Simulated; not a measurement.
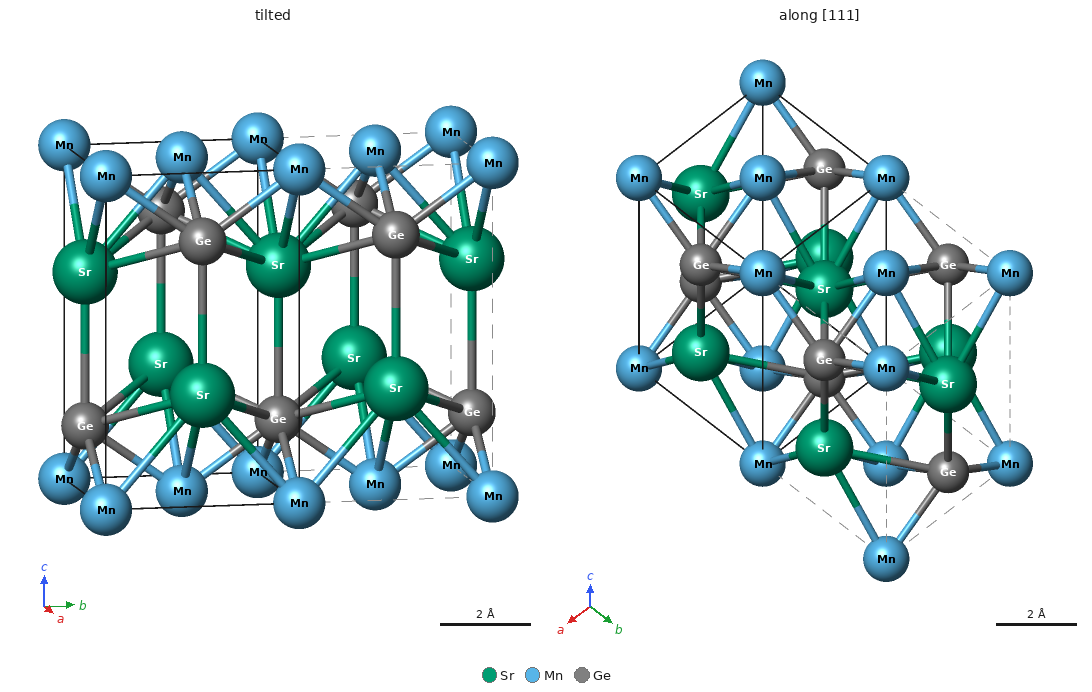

Drawn in the ball-and-stick manner and seen slightly off an axis and along [111]. The picture spans 1×2×1 cells, one conventional unit cell being drawn with solid lines.

- Chemical formula SrMnGe.
- It is primitive tetragonal, space group P4/nmm (No. 129).
- The structure type is PbFCl type.
- One cell contains 2 Sr, 2 Mn, 2 Ge, 6 atoms in all.

Provenance: a structure as deposited in the Crystallography Open Database. Earlier steps of the study, as a rule a relaxation of our own, may have changed the cell and positions, so they can lie some per cent off the listed ones. The program was used for an electronic-structure calculation on it.

At this level of theory the run's own cell isn't at rest (forces up to 0.8 eV/Å), so its distances can differ from those at equilibrium, the more so the softer the solid.

Timing: a run of the PBEsol single point behind this (6 atoms in its input) took 32 s (wall time) on one thread of Arm Neoverse V1, with a peak memory of 0.54 GiB. The host was shared, so the time is rough. The program was a development build.
